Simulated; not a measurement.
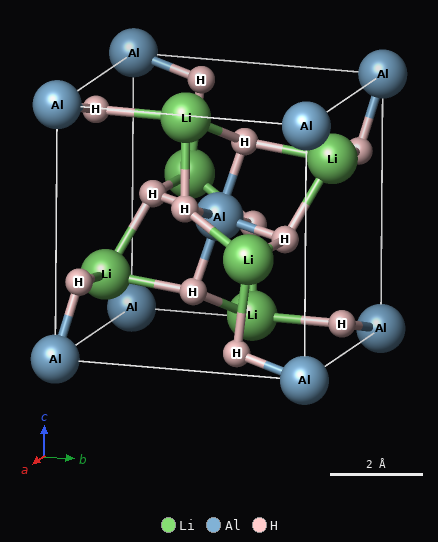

*The structure as given in the input (ball-and-stick view of the cell of the calculation, seen slightly off an axis).*

**Geometry relaxation, with input and output: Li3AlH6 (part 1 of 2)**

Li3AlH6 (R-3, 20 atoms in the cell), computed with DFT, r2SCAN, plane-wave PAW, default files, scalar-relativistic, no spin polarisation.

The structure derives from an entry of the Crystallography Open Database. It belongs to a series of runs on one base structure; here: functional r2SCAN, ions relaxed at fixed cell.

Log:
```
Warning: output.stress: scf.convergence.dr2_threshold = 1e-7 eV (the SCF's general default) is looser than the 2e-9 eV advised for a printed stress (1e-10 eV for each atom of the cell: 20). What an SCF threshold leaves in a stress goes as its square root, and in the free energy as the threshold itself, and one threshold admits the most on a small cell: of the crystals measured, under no hybrid functional and no lock of the moments, on runs that ended without the residual-converged pass, on stresses that held no estimate of that error, the worst erred by over 100 MPa in a component at 1e-7 eV an atom and by under 5 at 1e-10. Every solve of this run answers to scf.convergence.dr2_threshold, and the tensor of one is reported: a single SCF on the reported geometry and on this run's grids (its basis.xc_grid and basis.ecutrho_ratio typed), with scf.convergence.dr2_threshold at 2e-9 eV or tighter, prints it and tightens no other solve. Else set scf.convergence.dr2_threshold to 2e-9 eV or tighter. The threshold is an SCF's pass mark: one that does not reach it within its budget of iterations ends unconverged, or closes short of it on a stop that the run arms, and scf.convergence.dr2_threshold's page says what that costs each kind of run
Engine: dft, aarch64-unknown-linux-gnu
Pseudopotentials: kind: paw
Pseudopotential: Li, paw, valence charge 3, recommended cutoff 500 eV (meta_gga), Li.paw
Pseudopotential: Al, paw, valence charge 3, recommended cutoff 500 eV (meta_gga), Al.paw
Pseudopotential: H, paw, valence charge 1, recommended cutoff 500 eV (meta_gga), H.paw
Functional definition: r2SCAN
  parameter k0 = 0.174
  parameter k1 = 0.065
  parameter a1 = 4.9479
  exchange = r2scan_x(k0 = k0, k1 = k1, a1 = a1)
  correlation = r2scan_c
Crystal: 20 atoms, lattice volume = 178.896 Å³
Basis set: ecut = 500 eV, 4571 PW (Γ), exchange–correlation on 180×180×180 points (64 copies of the dense FFT grid, shifted against one another)
Bands: 38, of which v1, the nominal top of the filled ones, is band 18 counted from 1 (17 counted from 0)
Symmetry: 6 space group operations
Space group: R-3 (ITA 148), of the structure as read, at distance tolerance 5.6e-5 Å
k-points: 23 of 125
Non-local potential: Li, projectors of the file, l = 0: 3, l = 1: 2, l = 2: 1
Non-local potential: Al, projectors of the file, l = 0: 2, l = 1: 2, l = 2: 1
Non-local potential: H, projectors of the file, l = 0: 2, l = 1: 1
PAW form: soft (Blöchl's): semilocal exchange-correlation on the pseudo side does not see the compensation charge
PAW frozen core: Al, regenerated for the run's functional (the file was generated under x = pbe(κ = 0.804, μ = 0.2195149727645171), c = pbe(β = 0.06672455060314922))
PAW one-centre angular grid: Li, 302 points (default); XC on 327 of its mesh's 2665 points in the sphere
PAW one-centre angular grid: Al, 302 points (default); XC on 160 Gauss nodes
PAW one-centre angular grid: H, 302 points (default); XC on 160 Gauss nodes
Initial density: superposition of atomic densities (neutral atoms: chi_scale 0, normalization atom), corrected by the library's trained network
Initial wavefunctions: pseudopotential atomic-orbital guess
Functional: x = r2scan, c = r2scan; τ floored in thin density (d = 2e-4 eV/Å³)
SCF iter   1: F=—  HF=-2509.646346 eV  |F-HF|=—  |Δ(HF+E_count)|=         —  Δρ=4.49e-3  dr2=3.02e-2  dr2_τ=4.66e-2  ethr=1.77e-3  ⟨swp⟩=6.0  Hψ=4447  notcnv=0  defer=164
preconditioner: auto → Resta (q_TF=auto, 2.089 Å⁻¹)  ε∞=2.4  [insulator: Δε(μ)=4.090 eV  Ē_g=11.366 eV  σ=0.010 eV  W_gap=1.00  n_scr=26 (ndim 8)  ℏωp=13.6 eV  f_vac=0.000  D(μ)=0.00/eV (n_scr^D=0)  ε∞_Penn≈2.4]
SCF iter   2: F=—  HF=-2509.736383 eV  |F-HF|=—  |Δ(HF+E_count)|=   9.00e-2  Δρ=3.29e-3  dr2=1.82e-2  dr2_τ=1.85e-4  ethr=8.40e-5  ⟨swp⟩=2.7  Hψ=1640  notcnv=0  defer=325
SCF iter   3: F=—  HF=-2509.736868 eV  |F-HF|=—  |Δ(HF+E_count)|=   4.86e-4  Δρ=1.29e-3  dr2=2.22e-3  dr2_τ=8.46e-5  ethr=5.06e-5  ⟨swp⟩=2.0  Hψ=960  notcnv=0  defer=325
SCF iter   4: F=—  HF=-2509.737999 eV  |F-HF|=—  |Δ(HF+E_count)|=   1.13e-3  Δρ=4.59e-4  dr2=2.48e-4  dr2_τ=7.89e-6  ethr=6.16e-6  ⟨swp⟩=2.0  Hψ=887  notcnv=0  defer=325
iter 5 did not close the SCF: its close was put off for the readings that it lacked (scf_convergence_deferred on its scf_iter line)
SCF iter   5: F=-2509.738062 eV  HF=-2509.738060 eV  |F-HF|=1.93e-6  |Δ(HF+E_count)|=   6.11e-5  Δρ=4.22e-5  dr2=3.68e-6  dr2_τ=6.15e-8  ethr=6.88e-7  ⟨swp⟩=2.0  Hψ=960  notcnv=0  defer=325
SCF iter   6: F=-2509.738062 eV  HF=-2509.738062 eV  |F-HF|=1.21e-7  |Δ(HF+E_count)|=   2.32e-6  Δρ=1.47e-5  dr2=3.95e-7  dr2_τ=4.61e-9  ethr=1.02e-8  ⟨swp⟩=2.0  Hψ=1797  notcnv=0
SCF 1 converged in 6 iterations: F = -2509.738062 eV  dr2 = 3.95e-7
  greatest PAW one-centre occupation: 0.999 electrons in one spin orbital (limit 2), on the Li atom at site 5 (counted from 0), in its partial waves of l = 0
relax step   1: F+E_penalty+E_count = -2509.73806227 eV  Δ(F+E_penalty+E_count) = +0.000e0 eV  max|allowed force component| = 1.085e-1 eV/Å  Δτ_max = 0.0000 Å  (6 SCF iters, dr2 threshold 1.00e-5 eV, accepted)
Initial density: handed on by an earlier stage of this run
Initial wavefunctions: those handed on with the density
iter 1 solved again at ethr=3.65e-5 eV; its pass at ethr=3.10e-3 eV (dr2=1.31e-2 eV) is discarded
SCF iter   1: F=—  HF=-2509.746141 eV  |F-HF|=—  |Δ(HF+E_count)|=         —  Δρ=2.82e-3  dr2=1.34e-2  dr2_τ=1.19e-3  ethr=3.65e-5  ⟨swp⟩=1.0  Hψ=2559  notcnv=0  defer=320
preconditioner: auto → Resta (q_TF=auto, 2.089 Å⁻¹)  ε∞=2.4  [insulator: Δε(μ)=4.229 eV  Ē_g=11.413 eV  σ=0.010 eV  W_gap=1.00  n_scr=26 (ndim 8)  ℏωp=13.6 eV  f_vac=0.000  D(μ)=0.00/eV (n_scr^D=0)  ε∞_Penn≈2.4]
SCF iter   2: F=—  HF=-2509.743290 eV  |F-HF|=—  |Δ(HF+E_count)|=   2.85e-3  Δρ=1.43e-3  dr2=3.04e-3  dr2_τ=3.59e-5  ethr=3.65e-5  ⟨swp⟩=3.0  Hψ=969  notcnv=0  defer=320
SCF iter   3: F=—  HF=-2509.742765 eV  |F-HF|=—  |Δ(HF+E_count)|=   5.25e-4  Δρ=9.26e-5  dr2=1.51e-5  dr2_τ=5.30e-7  ethr=8.44e-6  ⟨swp⟩=2.2  Hψ=921  notcnv=0  defer=320
SCF iter   4: F=—  HF=-2509.742763 eV  |F-HF|=—  |Δ(HF+E_count)|=   2.52e-6  Δρ=1.56e-5  dr2=5.76e-7  dr2_τ=1.31e-8  ethr=2.04e-9  ⟨swp⟩=5.0  Hψ=2162  notcnv=0
SCF iter   5: F=-2509.742763 eV  HF=-2509.742763 eV  |F-HF|=2.26e-8  |Δ(HF+E_count)|=   2.84e-7  Δρ=4.08e-6  dr2=1.74e-8  dr2_τ=5.02e-10  ethr=1.60e-9  ⟨swp⟩=2.0  Hψ=2160  notcnv=0
SCF 2 converged in 5 iterations: F = -2509.742763 eV  dr2 = 1.74e-8
relax step   2: F+E_penalty+E_count = -2509.74276324 eV  Δ(F+E_penalty+E_count) = -4.701e-3 eV  max|allowed force component| = 5.985e-2 eV/Å  Δτ_max = 0.0302 Å  (5 SCF iters, dr2 threshold 7.36e-7 eV, accepted)
SCF iter   1: F=—  HF=-2509.746534 eV  |F-HF|=—  |Δ(HF+E_count)|=         —  Δρ=1.19e-3  dr2=1.68e-3  dr2_τ=5.79e-4  ethr=1.22e-4  ⟨swp⟩=3.4  Hψ=1615  notcnv=0  defer=320
preconditioner: auto → Resta (q_TF=auto, 2.089 Å⁻¹)  ε∞=2.4  [insulator: Δε(μ)=4.221 eV  Ē_g=11.406 eV  σ=0.010 eV  W_gap=1.00  n_scr=26 (ndim 8)  ℏωp=13.6 eV  f_vac=0.000  D(μ)=0.00/eV (n_scr^D=0)  ε∞_Penn≈2.4]
SCF iter   2: F=—  HF=-2509.747290 eV  |F-HF|=—  |Δ(HF+E_count)|=   7.56e-4  Δρ=6.32e-4  dr2=4.69e-4  dr2_τ=1.10e-5  ethr=4.66e-6  ⟨swp⟩=3.0  Hψ=1473  notcnv=0  defer=320
SCF iter   3: F=—  HF=-2509.747257 eV  |F-HF|=—  |Δ(HF+E_count)|=   3.22e-5  Δρ=3.14e-5  dr2=1.12e-6  dr2_τ=3.33e-7  ethr=1.30e-6  ⟨swp⟩=2.3  Hψ=811  notcnv=0  defer=320
SCF iter   4: F=—  HF=-2509.747250 eV  |F-HF|=—  |Δ(HF+E_count)|=   7.71e-6  Δρ=1.23e-5  dr2=1.84e-7  dr2_τ=3.39e-9  ethr=2.78e-10  ⟨swp⟩=5.0  Hψ=2181  notcnv=0
SCF iter   5: F=-2509.747250 eV  HF=-2509.747250 eV  |F-HF|=3.99e-9  |Δ(HF+E_count)|=   2.60e-7  Δρ=1.85e-6  dr2=3.90e-9  dr2_τ=1.20e-10  ethr=2.78e-10  ⟨swp⟩=4.0  Hψ=2041  notcnv=0
SCF 3 converged in 5 iterations: F = -2509.747250 eV  dr2 = 3.90e-9
relax step   3: F+E_penalty+E_count = -2509.74724996 eV  Δ(F+E_penalty+E_count) = -4.487e-3 eV  max|allowed force component| = 1.056e-2 eV/Å  Δτ_max = 0.0155 Å  (5 SCF iters, accepted)
NSCF: frozen V_eff on 23 k-points
the band table was solved once a step of the walk had ended and its energy, with any forces and stress, was formed, with the checks that follow a solve (5507 applications of the Hamiltonian). They found nothing against the state; the energy, forces and stress were not computed again (output.eigenvalues in the input reference)
iter 1 solved again at ethr=1.08e-11 eV; its pass at ethr=3.10e-3 eV (dr2=3.90e-9 eV) is discarded
SCF iter   1: F=—  HF=-2509.747250 eV  |F-HF|=—  |Δ(HF+E_count)|=         —  Δρ=1.85e-6  dr2=3.90e-9  dr2_τ=1.20e-10  ethr=1.08e-11  ⟨swp⟩=1.0  Hψ=2668  notcnv=0
preconditioner: auto → Resta (q_TF=auto, 2.089 Å⁻¹)  ε∞=2.4  [insulator: Δε(μ)=4.222 eV  Ē_g=11.400 eV  σ=0.010 eV  W_gap=1.00  n_scr=26 (ndim 8)  ℏωp=13.6 eV  f_vac=0.000  D(μ)=0.00/eV (n_scr^D=0)  ε∞_Penn≈2.4]
SCF iter   2: F=-2509.747250 eV  HF=-2509.747250 eV  |F-HF|=1.53e-9  |Δ(HF+E_count)|=   2.92e-9  Δρ=1.06e-6  dr2=1.35e-9  dr2_τ=3.15e-11  ethr=1.08e-11  ⟨swp⟩=2.0  Hψ=1380  notcnv=0
SCF 4 converged in 2 iterations: F = -2509.747250 eV  dr2 = 1.35e-9
```

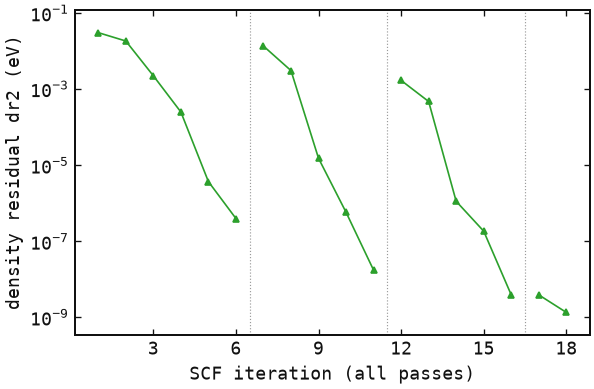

*Convergence of the self-consistent field: density residual dr2 against the SCF iteration. Dotted lines part the SCF passes that the log prints in full.*

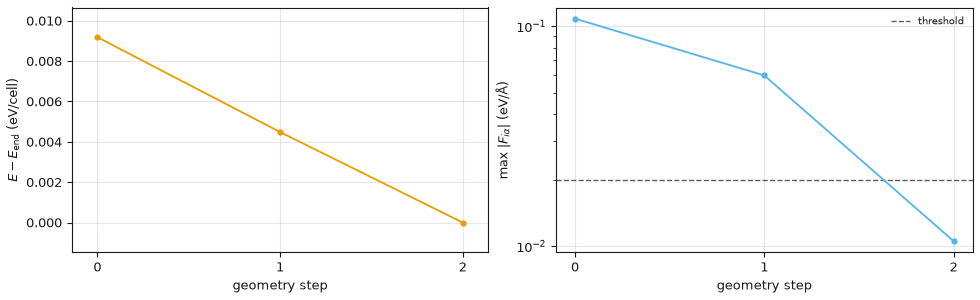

*Progress of the relaxation, step by step (the first geometry is step 0 here and step 1 in the log).*

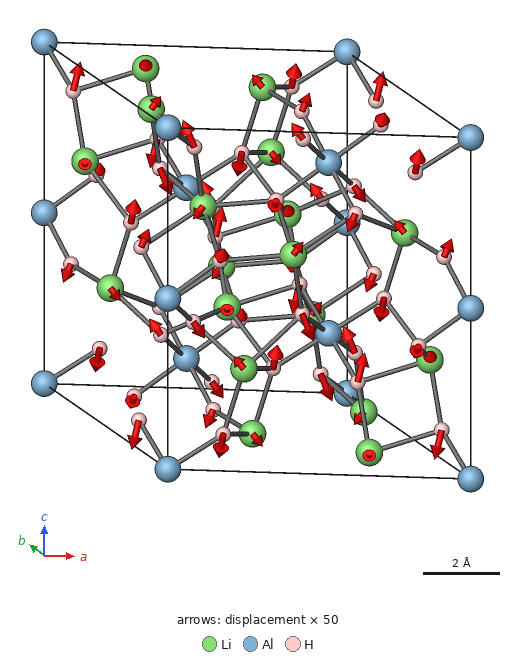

*The starting structure with the displacements as red arrows, magnified 50 times (ball-and-stick view of the cell 3 times as large as that of the calculation, set on its symmetry axes, seen slightly off an axis).*

The largest moves, 0.016 Å, are those of H9, H10, H11, H12, H13 and H14. By element the largest moves are H 0.016 Å, Li 0.009 Å. Al stays in place. The lattice vectors keep their values. Distances before and after: Li1–H11 1.892 → 1.912 Å, Li1–H16 1.987 → 1.970 Å, Al8–H10 1.754 → 1.744 Å, Li1–H14 2.009 → 2.002 Å. The space group stays R-3 (No. 148). After 2 geometry steps the energy has fallen by 9.2 meV per cell of the calculation. Largest force component: 0.11 eV/Å at the start, 0.011 eV/Å at the end. (Atoms are counted from 1 in the order of the input.)

```
NSCF: frozen V_eff on 23 k-points
the band table was solved once a step of the walk had ended and its energy, with any forces and stress, was formed, with the checks that follow a solve (3328 applications of the Hamiltonian). They found nothing against the state; the energy, forces and stress were not computed again (output.eigenvalues in the input reference)
SCF converged after 2 iterations
Free energy (F): -2509.747250 eV
Harris-Foulkes:  -2509.747250 eV  (|F-HF|=1.53e-9)
Internal energy: -2509.747250 eV  (E = F + TS)
E sigma→0 (E₀):  -2509.747250 eV
Fermi energy:    2.563158 eV
--- Per-component energies (eV) ---
  E_band       = -607.319104
  E_kinetic    = 351.744878
  E_local      = -915.916043  (includes V_loc(G=0)·N_el)
  E_nonlocal   = -163.965960
  E_hartree    = 263.709100
  E_xc         = -250.572789
  E_vxc        = -310.172300  (∫ρ·V_xc dr)
  E_paw        = -1083.690477  (= ΣΔE_a)
  E_vpaw       = -111.043725  (= ΣTr[D̂ρ^β])
  E_aug_tail   = -0.006005  (compensation charges beyond the density's cutoff)
  E_vtau       = 14.621706  (kinetic-family band-sum trace: ∫τ·v_τ [+ j·A + Jᵃ·Aᵃ] dr)
  E_ewald      = -710.929738
  E_core_change = -0.120216  (= ΣΔE_core)
  E_smearing   = -0.000000  (= −TS)
  E_closure    = 0.000000  (closes the sum)
  Σ components = -2509.747250   (vs F -2509.747250, Δ=0.00e0)
--- Forces (eV/Å), atoms counted from 1 ---
  atom   1  Li    -0.01008502    -0.00362401     0.00554763
  atom   2  Li     0.00818100    -0.00692188     0.00554763
  atom   3  Li     0.00190402     0.01054589     0.00554763
  atom   4  Li     0.01008502     0.00362401    -0.00554763
  atom   5  Li    -0.00818100     0.00692188    -0.00554763
  atom   6  Li    -0.00190402    -0.01054589    -0.00554763
  atom   7  Al     0.00000000     0.00000000    -0.00000000
  atom   8  Al     0.00000000    -0.00000000     0.00000000
  atom   9  H      0.00324074     0.00185027    -0.00204663
  atom  10  H     -0.00322275     0.00188143    -0.00204663
  atom  11  H     -0.00001799    -0.00373170    -0.00204663
  atom  12  H     -0.00324074    -0.00185027     0.00204663
  atom  13  H      0.00322275    -0.00188143     0.00204663
  atom  14  H      0.00001799     0.00373170     0.00204663
  atom  15  H      0.00489681    -0.00328077     0.00198798
  atom  16  H      0.00039283     0.00588115     0.00198798
  atom  17  H     -0.00528964    -0.00260038     0.00198798
  atom  18  H     -0.00489681     0.00328077    -0.00198798
  atom  19  H     -0.00039283    -0.00588115    -0.00198798
  atom  20  H      0.00528964     0.00260038    -0.00198798
  max |Σ_I F_I| component: 4.34e-18 eV/Å
--- Stress (GPa, compression-positive) ---
       -1.196397       0.000001      -0.000000
       -0.000001      -1.196397      -0.000000
       -0.000000      -0.000000      -1.068914
  P = ⅓ Tr σ = -1.1539 GPa (-11.539 kbar)
```

The run behind this (20 atoms in its input) needed 43 s (wall time) on 4 threads of Arm Neoverse N1, with a peak memory of 1.1 GiB. Launch command: `dft run input.yaml --threads 4 --pin off --max-ram 8192MiB --backend cpu --events-out ev --progress --plain --runs-dir out`. The host was shared, so the time is rough. The program was a development build.
